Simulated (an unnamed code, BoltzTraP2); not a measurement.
# Band extrema and thermoelectric coefficients of VO2F, part 2 of 4

Wanted: the gap, valleys, effective masses and constant-relaxation-time transport of VO2F.

unnamed code; DFT PBEsol, scalar-relativistic, plane waves, PAW.

So far, gap on the ground-state mesh (eV): step 2 (a first look on a coarse mesh) 2.38; step 3 (relaxing cell and atoms, k-mesh 6×6×6) 2.63.

## (4) Relaxation

Gaps and masses hang on the geometry, which is therefore relaxed at this level first.

Contents of input.yaml:

```yaml
crystal:
  lattice:
    - [5.4623725622, -1.5645058971, 0.0042998662]
    - [5.4623725622, 1.5645058971, 0.0042998662]
    - [-1.4950438037, 0.0, 3.9193649807]
  atoms:
    - { symbol: V, position: [0.0121694064, 0.0121694064, 0.0320632022] }
    - { symbol: O, position: [0.0099030672, 0.0099030672, 0.4080457598] }
    - { symbol: O, position: [0.5832797749, 0.5832797749, 0.9954570836] }
    - { symbol: F, position: [0.8479107515, 0.8479107515, 0.7822429543] }
kpoints:
  mp_grid: { grid: [8, 8, 6] }
hamiltonian:
  xc: pbesol
scf:
  occupations: { method: gaussian, width: 0.02 }
output:
  forces: true
  stress: true
  eigenvalues: true
relax:
  adjacent_minimum: "off"
  f_tol: 0.005
  max_steps: 80
  cell: { stress_tol: 0.05 }
```

On the command line:

```
$ dft run input.yaml --threads 2 --pin off --max-ram 5120MiB --backend cpu --events-out ev --progress --plain --runs-dir out
```

Numbers of over 12 decimals in the logs are rounded to 6 here.

The program printed:

```text
[...]
Crystal: 4 atoms, lattice volume = 67.009 Å³
Basis set: ecut = 420 eV, 1299 PW (Γ), exchange–correlation on 80×80×60 points (8 copies of the dense FFT grid, shifted against one another)
Bands: 20, of which v1, the nominal top of the filled ones, is band 16 counted from 1 (15 counted from 0)
Symmetry: 2 space group operations
[...]
k-points: 114 of 384 (time reversal used)
[...]
cell:  # Å, volume = 66.9219 Å³
    - [5.580056, -1.562149, -0.139175]
    - [5.580056, 1.562149, -0.139175]
    - [-1.630169, 8.896774224458967e-18, 3.879297]
  atoms:
    - { symbol: V, position: [0.012167, 0.012167, 0.036513] }
    - { symbol: O, position: [0.010436, 0.010436, 0.411406] }
    - { symbol: O, position: [0.583366, 0.583366, 1.009619] }
    - { symbol: F, position: [0.847295, 0.847295, 0.760271] }
[key lines of the parts left out:]
SCF converged after 7 iterations
Free energy (F): -4809.139419 eV
Fermi energy:    1.914188 eV
P = ⅓ Tr σ = -0.0015 GPa (-0.015 kbar)
```

The job ended after 81 s (2 threads of Intel Xeon 6975P-C (Granite Rapids), shared host; peak memory 0.53 GiB).

Relaxation path:

| step | energy less that of the first step (eV) | largest force component (eV/Å) | pressure (GPa) | volume (Å³) |
| --- | --- | --- | --- | --- |
| 1 | 0.0000 | 0.0193 | -0.01 | 67.01 |
| 2 | -0.0002 | 0.0100 | 0.01 | 67.03 |
| 3 | -0.0003 | 0.0054 | 0.02 | 67.08 |
| 4 | 0.0180 | 0.9900 | -1.91 | 67.09 |
| 5 | -0.0003 | 0.0044 | 0.00 | 67.09 |
| 6* | -0.0011 | 0.0043 | 0.01 | 67.09 |
| 7 | 0.0096 | 0.6794 | 0.40 | 67.14 |
| 8 | -0.0011 | 0.0061 | -0.01 | 67.14 |
| 9 | 0.0051 | 0.3880 | 0.79 | 67.12 |
| 10 | -0.0013 | 0.0023 | -0.01 | 67.12 |
| 11* | -0.0018 | 0.0023 | 0.00 | 67.12 |
| 12 | -0.0023 | 0.0060 | 0.00 | 67.06 |
| 13 | -0.0024 | 0.0053 | 0.00 | 67.02 |
| 14 | -0.0025 | 0.0016 | 0.00 | 67.00 |
| 15* | -0.0024 | 0.0014 | 0.01 | 67.00 |
| 16 | -0.0029 | 0.0053 | 0.03 | 66.88 |
| 17 | -0.0008 | 0.2898 | -0.41 | 66.91 |
| 18 | -0.0028 | 0.0035 | 0.00 | 66.92 |
| 19* | -0.0027 | 0.0035 | 0.00 | 66.92 |

Relaxation steps marked * repeat the geometry before them on a plane-wave basis chosen anew for their cell, so energy and pressure can jump there. Relaxation steps 4, 7, 9, 17 were tried and not accepted.

Forces are held to the 2 operations that the run works with; a distortion that breaks them can't arise in this run.

| cell as run | before | after | change |
| --- | --- | --- | --- |
| a (Å) | 5.682 | 5.796 | +2.0 % |
| b (Å) | 5.682 | 5.796 | +2.0 % |
| c (Å) | 4.195 | 4.208 | +0.3 % |
| α (°) | 109.99 | 113.27 | +3.0 % |
| β (°) | 109.99 | 113.27 | +3.0 % |
| γ (°) | 31.97 | 31.27 | -2.2 % |
| volume (Å³/atom) | 16.75 | 16.73 | -0.1 % |

The atoms that moved most (Å, as changes of fractional coordinates times the final cell):

| atom | dx | dy | dz | length |
| --- | --- | --- | --- | --- |
| F4 | 0.029 | 0.000 | -0.085 | 0.090 |
| O3 | -0.022 | 0.000 | 0.055 | 0.059 |
| V1 | -0.007 | 0.000 | 0.017 | 0.019 |
| O2 | 0.000 | 0.000 | 0.013 | 0.013 |

Final coordinates:

```xyz
4
Lattice="5.5801 -1.5621 -0.1392 5.5801 1.5621 -0.1392 -1.6302 0.0000 3.8793" Properties=species:S:1:pos:R:3 pbc="T T T"
V     0.0763    0.0000    0.1383
O    -0.5542    0.0000    1.5931
O     4.8646    0.0000    3.7542
F     8.2165    0.0000    2.7135
```

Numbers from this step:

| Item | Value |
| --- | --- |
| free energy | -4809.1394 eV |
| pressure | -0.001498 GPa |
| energy per atom | -1202.2849 eV |
| volume per atom | 16.73 Å³ |
| VBM k | 0.125, -0.125, -0.5 |
| gap on the ground-state mesh | 2.596 eV |
| direct gap on the ground-state mesh | 2.988 eV |

The relaxation ends with a largest force component of 0.0035 eV/Å and a pressure of 0.00 GPa.

## (5) Tighter thresholds

The runs that follow take small differences, which need a base closer to rest than an ordinary relaxation gives.

Contents of input.yaml:

```yaml
crystal:
  lattice:
    - [5.5800564338, -1.5621494809, -0.1391753726]
    - [5.5800564338, 1.5621494809, -0.1391753726]
    - [-1.6301686192, 0.0, 3.8792974716]
  atoms:
    - { symbol: V, position: [0.0121667187, 0.0121667187, 0.0365132164] }
    - { symbol: O, position: [0.0104355267, 0.0104355267, 0.4114059788] }
    - { symbol: O, position: [0.5833660266, 0.5833660266, 1.0096189598] }
    - { symbol: F, position: [0.8472947281, 0.8472947281, 0.7602708449] }
kpoints:
  mp_grid: { grid: [8, 8, 6] }
hamiltonian:
  xc: pbesol
scf:
  occupations: { method: fixed }
output:
  forces: true
  stress: true
  eigenvalues: true
relax:
  adjacent_minimum: "off"
  f_tol: 0.001
  max_steps: 60
  cell: { stress_tol: 0.01 }
```

The program printed:

```text
[...]
Crystal: 4 atoms, lattice volume = 66.922 Å³
Basis set: ecut = 420 eV, 1295 PW (Γ), exchange–correlation on 80×80×60 points (8 copies of the dense FFT grid, shifted against one another)
Bands: 20, of which v1, the nominal top of the filled ones, is band 16 counted from 1 (15 counted from 0)
Symmetry: 2 space group operations
[...]
k-points: 114 of 384 (time reversal used)
[...]
--- Relaxed structure (24 steps of the walk, 22 accepted, 10 SCFs on fresh bases) ---
[...]
cell:  # Å, volume = 67.2819 Å³
    - [5.672637, -1.562140, -0.204961]
    - [5.672637, 1.562140, -0.204961]
    - [-1.703484, 0.0, 3.857870]
  atoms:
    - { symbol: V, position: [0.012113, 0.012113, 0.038846] }
    - { symbol: O, position: [0.010600, 0.010600, 0.412947] }
    - { symbol: O, position: [0.582820, 0.582820, 1.016862] }
    - { symbol: F, position: [0.847729, 0.847729, 0.749155] }
[key lines of the parts left out:]
SCF converged after 8 iterations
Free energy (F): -4809.139839 eV
Fermi energy:    0.562853 eV
P = ⅓ Tr σ = 0.0002 GPa (0.002 kbar)
```

Elapsed: 2.3 min, on 2 threads; peak memory 0.56 GiB; 4.6 min of CPU time.

Step by step (22 of 34):

| step | energy less that of the first step (eV) | largest force component (eV/Å) | pressure (GPa) | volume (Å³) |
| --- | --- | --- | --- | --- |
| 1 | 0.0000 | 0.0035 | 0.00 | 66.92 |
| 3 | 0.0001 | 0.0017 | 0.00 | 66.96 |
| 4 | 0.0001 | 0.0010 | 0.00 | 66.96 |
| 6* | -0.0001 | 0.0002 | 0.00 | 66.95 |
| 7 | -0.0001 | 0.0098 | 0.03 | 66.95 |
| 9 | -0.0001 | 0.0013 | 0.01 | 66.96 |
| 10 | -0.0001 | 0.0021 | 0.01 | 66.97 |
| 12 | 0.0000 | 0.0004 | 0.00 | 66.98 |
| 14 | -0.0002 | 0.0022 | 0.00 | 67.00 |
| 15 | 0.0022 | 0.4110 | -0.36 | 67.03 |
| 17 | -0.0001 | 0.0008 | 0.00 | 67.01 |
| 18* | -0.0003 | 0.0008 | 0.01 | 67.01 |
| 20 | -0.0002 | 0.0004 | 0.00 | 67.04 |
| 21* | -0.0003 | 0.0004 | 0.00 | 67.04 |
| 23 | -0.0001 | 0.0006 | 0.00 | 67.09 |
| 25 | -0.0002 | 0.0007 | 0.00 | 67.13 |
| 26* | -0.0004 | 0.0006 | 0.00 | 67.13 |
| 28* | -0.0004 | 0.0008 | 0.00 | 67.17 |
| 29 | -0.0003 | 0.0006 | 0.00 | 67.21 |
| 31 | -0.0002 | 0.0005 | 0.00 | 67.25 |
| 32* | -0.0004 | 0.0004 | 0.00 | 67.25 |
| 34* | -0.0004 | 0.0003 | 0.00 | 67.28 |

Relaxation steps marked * repeat the geometry before them on a plane-wave basis chosen anew for their cell, so energy and pressure can jump there. Other such steps can lie between the rows shown. Relaxation steps 8, 15 were tried and not accepted.

Forces are held to the 2 operations that the run works with; a distortion that breaks them can't arise in this run.

| cell as run | before | after | change |
| --- | --- | --- | --- |
| a (Å) | 5.796 | 5.887 | +1.6 % |
| b (Å) | 5.796 | 5.887 | +1.6 % |
| c (Å) | 4.208 | 4.217 | +0.2 % |
| α (°) | 113.27 | 114.90 | +1.4 % |
| β (°) | 113.27 | 114.90 | +1.4 % |
| γ (°) | 31.27 | 30.77 | -1.6 % |
| volume (Å³/atom) | 16.73 | 16.82 | +0.5 % |

The atoms that moved most (Å, as changes of fractional coordinates times the final cell):

| atom | dx | dy | dz | length |
| --- | --- | --- | --- | --- |
| F4 | 0.024 | 0.000 | -0.043 | 0.049 |
| O3 | -0.019 | 0.000 | 0.028 | 0.034 |
| V1 | -0.005 | 0.000 | 0.009 | 0.010 |
| O2 | -0.001 | 0.000 | 0.006 | 0.006 |

Numbers from this step:

```
free energy                         : -4809.1398 eV
pressure                            : 2.08e-4 GPa
energy per atom                     : -1202.2850 eV
volume per atom                     : 16.82 Å³
gap on the ground-state mesh        : 2.604 eV
direct gap on the ground-state mesh : 2.993 eV
```

## (6) Band mesh and path

A mesh of 10×10×8 points at fixed density shows where the extrema lie and feeds the interpolation.

Contents of input.yaml:

```yaml
crystal:
  lattice:
    - [5.6726371551, -1.5621403077, -0.2049608502]
    - [5.6726371551, 1.5621403077, -0.2049608502]
    - [-1.7034843191, 0.0, 3.857870412]
  atoms:
    - { symbol: V, position: [0.0121129228, 0.0121129228, 0.03884557] }
    - { symbol: O, position: [0.0106002526, 0.0106002526, 0.4129466245] }
    - { symbol: O, position: [0.5828204921, 0.5828204921, 1.0168619604] }
    - { symbol: F, position: [0.8477293326, 0.8477293326, 0.749154845] }
kpoints:
  mp_grid: { grid: [8, 8, 6] }
  band_path:
    path:
      - [[0.0, 0.0, 0.0], [0.27339584, -0.27339584, 0.0]]
      - [[0.72660416, 0.27339584, 0.0], [0.5, 0.5, 0.0], [0.0, 0.0, 0.0], [0.0, 0.0, 0.5], [0.24589189, -0.24589189, 0.5]]
      - [[-0.24589189, -0.75410811, 0.5], [-0.5, -0.5, 0.5], [0.0, 0.0, 0.0]]
      - [[0.0, -0.5, 0.5], [0.0, 0.0, 0.0], [0.5, 0.0, 0.0]]
    npoints: 8
hamiltonian:
  xc: pbesol
scf:
  occupations: { method: gaussian, width: 0.01 }
  n_extra_bands: 10
output:
  eigenvalues: true
  boltztrap: { nscf_kmesh: [10, 10, 8] }
checkpoint:
  read: start.run
  write: ck
  compress: false
  write_wavefunctions: false
  write_every: 100000
```

The program printed:

```text
Warning: checkpoint.read: basis.xc_grid differs: saved 2, current 1 (points along each axis for each point of the dense box; where the key is left out runs that use forces, runs that use the stress, dielectric runs by a finite field, finite-displacement phonons, runs of phonons.displacement_patterns under a GGA or a meta-GGA, phonons by method: dfpt, dielectric runs by the response, runs on support functions, runs on [...]
[...]
Crystal: 4 atoms, lattice volume = 67.282 Å³
Basis set: ecut = 420 eV, 1305 PW (Γ)
Bands: 26, of which v1, the nominal top of the filled ones, is band 16 counted from 1 (15 counted from 0)
Symmetry: 2 space group operations
[...]
k-points: 114 of 384 (time reversal used)
[...]
SCF iter   1: F=—  HF=-4809.140019 eV  |F-HF|=—  |Δ(HF+E_count)|=         —  Δρ=1.32e-6  dr2=6.49e-10  ethr=9.07e-8  ⟨swp⟩=3.0  Hψ=21595  notcnv=0
eigensolver tolerance schedule: the retry pair's looser diagonalisation over-reported the residual by 44764.80 of it (diagonalisation noise at an unbounded share of the residual, at the tolerance the schedule requests for it); recorded, not acted on — ethr = c·dr2/N_el stays at c = 1.0e-1
[...]
SCF iter   2: F=-4809.140019 eV  HF=-4809.140019 eV  |F-HF|=6.20e-10  |Δ(HF+E_count)|=   6.29e-9  Δρ=8.47e-7  dr2=3.79e-10  ethr=2.03e-12  ⟨swp⟩=4.6  Hψ=8599  notcnv=0
SCF 1 converged in 2 iterations: F = -4809.140019 eV  dr2 = 3.79e-10
[...]
NSCF: frozen V_eff on 76 k-points
[...]
SCF converged after 2 iterations
Free energy (F): -4809.140019 eV
[...]
Internal energy: -4809.140019 eV  (E = F + TS)
E sigma→0 (E₀):  -4809.140019 eV
Fermi energy:    1.864645 eV
[...]
--- Band table (eV; the first three rows and the last of 114) ---
  k-point 0: bands = [... 12 lower, -1.5850, -1.0779, -0.5261, -0.4823, 3.6198, 4.2251, 5.7935, 6.3737, ... 6 higher]
  k-point 1: bands = [... 12 lower, -1.8363, -0.8848, -0.5229, -0.1933, 3.7099, 4.2656, 5.8188, 6.5330, ... 6 higher]
  k-point 2: bands = [... 12 lower, -1.8840, -0.7645, -0.5189, 0.1336, 3.8928, 4.3418, 5.9009, 6.5321, ... 6 higher]
  k-point 113: bands = [... 12 lower, -1.9116, -0.8242, -0.5001, 0.2272, 3.9895, 4.4375, 5.8277, 6.5097, ... 6 higher]
```

It took 9.2 s on 2 threads; peak memory 0.52 GiB.

Numbers from this step:

| Property | Result |
| --- | --- |
| free energy | -4809.1400 eV |

The electronic bands at the labelled points (eV, zero at the Fermi level of the run; v1 is the highest filled band, c1 the lowest empty one):

| point | v4 | v3 | v2 | v1 | c1 | c2 | c3 | c4 |
| --- | --- | --- | --- | --- | --- | --- | --- | --- |
| Γ | -3.45 | -2.94 | -2.39 | -2.35 | 1.75 | 2.36 | 3.93 | 4.51 |
| C | -2.74 | -2.62 | -2.57 | -2.24 | 1.36 | 1.65 | 3.03 | 3.25 |
| jump to C2 | -2.74 | -2.62 | -2.57 | -2.24 | 1.36 | 1.65 | 3.03 | 3.25 |
| Y2 | -3.45 | -2.84 | -2.40 | -2.23 | 1.75 | 2.32 | 3.93 | 4.55 |
| Γ | -3.45 | -2.94 | -2.39 | -2.35 | 1.75 | 2.36 | 3.93 | 4.51 |
| M2 | -3.76 | -2.61 | -2.38 | -1.62 | 2.12 | 2.52 | 4.08 | 4.65 |
| D | -3.93 | -2.41 | -2.26 | -1.45 | 1.55 | 1.72 | 3.00 | 3.34 |
| jump to D2 | -3.93 | -2.41 | -2.26 | -1.45 | 1.55 | 1.72 | 3.00 | 3.34 |
| A | -3.78 | -2.69 | -2.37 | -1.64 | 2.12 | 2.57 | 3.96 | 4.64 |
| Γ | -3.45 | -2.94 | -2.39 | -2.35 | 1.75 | 2.36 | 3.93 | 4.51 |
| jump to L2 | -3.92 | -2.44 | -2.25 | -1.45 | 1.54 | 1.73 | 3.00 | 3.34 |
| Γ | -3.45 | -2.94 | -2.39 | -2.35 | 1.75 | 2.36 | 3.93 | 4.51 |
| V2 | -2.73 | -2.63 | -2.58 | -2.19 | 1.30 | 1.60 | 3.08 | 3.21 |

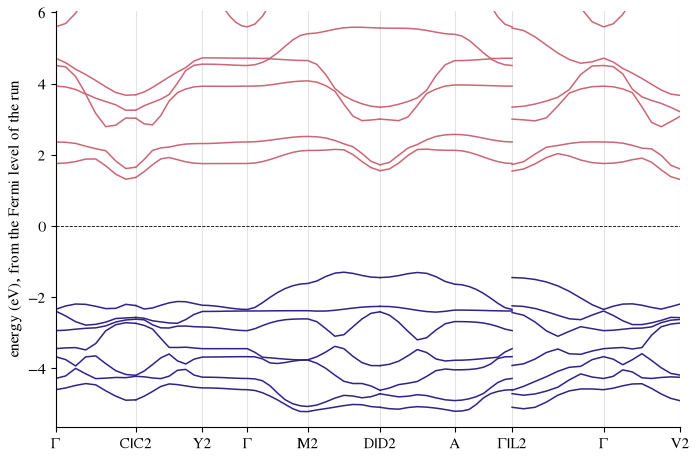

Electronic bands along the path; lines of filled and empty bands in two colours.

On this path the gap is indirect, 2.60 eV, with the valence top between M2 and D and the conduction bottom at V2. The least direct gap is 2.99 eV.

## (7) Locating the extrema

An extremum need not lie on a mesh point. Small steps around each candidate give slope and curvature, and a Newton step moves towards the true extremum.

input.yaml, the sections that differ from step 6:

```yaml
kpoints:
  mp_grid: { grid: [8, 8, 6] }
output:
  eigenvalues: true
  eigenstates:
    kpoints:
      - [0.1, -0.1, -0.5]
      - [0.19345131, -0.00654869, -0.528063286]
      - [0.074265222, -0.074265222, -0.5]
      - [0.096623465, -0.103376535, -0.436445248]
      - [0.147882819, -0.015722709, -0.51984374]
      - [0.184277291, -0.052117181, -0.51984374]
      - [0.163692484, -0.036307516, -0.474903744]
      - [0.168467626, -0.031532374, -0.564783736]
      - [0.079415193, -0.084190335, -0.455060004]
      - [0.084190335, -0.079415193, -0.544939996]
      - [0.00654869, -0.19345131, -0.471936714]
      - [0.125734778, -0.125734778, -0.5]
      - [0.103376535, -0.096623465, -0.563554752]
      - [0.052117181, -0.184277291, -0.48015626]
      - [0.015722709, -0.147882819, -0.48015626]
      - [0.036307516, -0.163692484, -0.525096256]
      - [0.031532374, -0.168467626, -0.435216264]
      - [0.120584807, -0.115809665, -0.544939996]
      - [0.115809665, -0.120584807, -0.455060004]
# crystal, hamiltonian, scf, checkpoint: as in step 6
```

The program printed:

```text
[...]
Crystal: 4 atoms, lattice volume = 67.282 Å³
Basis set: ecut = 420 eV, 1305 PW (Γ)
Bands: 26, of which v1, the nominal top of the filled ones, is band 16 counted from 1 (15 counted from 0)
Symmetry: 2 space group operations
[...]
k-points: 114 of 384 (time reversal used)
[...]
SCF iter   2: F=-4809.140019 eV  HF=-4809.140019 eV  |F-HF|=6.20e-10  |Δ(HF+E_count)|=   6.29e-9  Δρ=8.47e-7  dr2=3.79e-10  ethr=2.03e-12  ⟨swp⟩=4.6  Hψ=8599  notcnv=0
SCF 1 converged in 2 iterations: F = -4809.140019 eV  dr2 = 3.79e-10
[...]
SCF converged after 2 iterations
Free energy (F): -4809.140019 eV
[...]
Internal energy: -4809.140019 eV  (E = F + TS)
E sigma→0 (E₀):  -4809.140019 eV
Fermi energy:    1.864645 eV
[...]
--- Band table (eV; the first three rows and the last of 114) ---
  k-point 0: bands = [... 12 lower, -1.5850, -1.0779, -0.5261, -0.4823, 3.6198, 4.2251, 5.7935, 6.3737, ... 6 higher]
  k-point 1: bands = [... 12 lower, -1.8363, -0.8848, -0.5229, -0.1933, 3.7099, 4.2656, 5.8188, 6.5330, ... 6 higher]
  k-point 2: bands = [... 12 lower, -1.8840, -0.7645, -0.5189, 0.1336, 3.8928, 4.3418, 5.9009, 6.5321, ... 6 higher]
  k-point 113: bands = [... 12 lower, -1.9116, -0.8242, -0.5001, 0.2272, 3.9895, 4.4375, 5.8277, 6.5097, ... 6 higher]
```

Elapsed: 3.7 s, on 2 threads; peak memory 0.51 GiB.

## (8) Locating the extrema

input.yaml, the sections that differ from step 7:

```yaml
output:
  eigenvalues: true
  eigenstates:
    kpoints:
      - [0.118502399, -0.118502399, -0.5]
      - [0.149652835, -0.087351962, -0.509354429]
      - [0.109924139, -0.109924139, -0.5]
      - [0.117376887, -0.11962791, -0.478815083]
      - [0.134463338, -0.090409968, -0.50661458]
      - [0.146594829, -0.102541459, -0.50661458]
      - [0.139733227, -0.097271571, -0.491634581]
      - [0.141324941, -0.095679857, -0.521594579]
      - [0.111640796, -0.11323251, -0.485020001]
      - [0.11323251, -0.111640796, -0.514979999]
      - [0.087351962, -0.149652835, -0.490645571]
      - [0.127080658, -0.127080658, -0.5]
      - [0.11962791, -0.117376887, -0.521184917]
      - [0.102541459, -0.146594829, -0.49338542]
      - [0.090409968, -0.134463338, -0.49338542]
      - [0.097271571, -0.139733227, -0.508365419]
      - [0.095679857, -0.141324941, -0.478405421]
      - [0.125364001, -0.123772287, -0.514979999]
      - [0.123772287, -0.125364001, -0.485020001]
# crystal, kpoints, hamiltonian, scf, checkpoint: as in step 7
```

The program printed:

```text
[...]
Crystal: 4 atoms, lattice volume = 67.282 Å³
Basis set: ecut = 420 eV, 1305 PW (Γ)
Bands: 26, of which v1, the nominal top of the filled ones, is band 16 counted from 1 (15 counted from 0)
Symmetry: 2 space group operations
[...]
k-points: 114 of 384 (time reversal used)
[...]
--- Band table (eV; the first three rows and the last of 114) ---
  k-point 0: bands = [... 12 lower, -1.5850, -1.0779, -0.5261, -0.4823, 3.6198, 4.2251, 5.7935, 6.3737, ... 6 higher]
  k-point 1: bands = [... 12 lower, -1.8363, -0.8848, -0.5229, -0.1933, 3.7099, 4.2656, 5.8188, 6.5330, ... 6 higher]
  k-point 2: bands = [... 12 lower, -1.8840, -0.7645, -0.5189, 0.1336, 3.8928, 4.3418, 5.9009, 6.5321, ... 6 higher]
  k-point 113: bands = [... 12 lower, -1.9116, -0.8242, -0.5001, 0.2272, 3.9895, 4.4375, 5.8277, 6.5097, ... 6 higher]
[key lines of the parts left out:]
SCF converged after 2 iterations
Free energy (F): -4809.140019 eV
Fermi energy:    1.864645 eV
```

Run time: 3.6 s. Hardware: 2 threads; peak memory 0.52 GiB.

[end of part 2 of 4]

[Launcher and loader lines and one remark on files are left out of these logs.]

[Logs are printed without paths, hosts, clocks, repeated set-up lines and the standing remarks that a program may print on its own settings, such as how far it seeks lower states.]

[Hosts, paths, dates, database ids (printed as entryN), source tags and the programs' standing remarks are cut or masked in the printed files.]
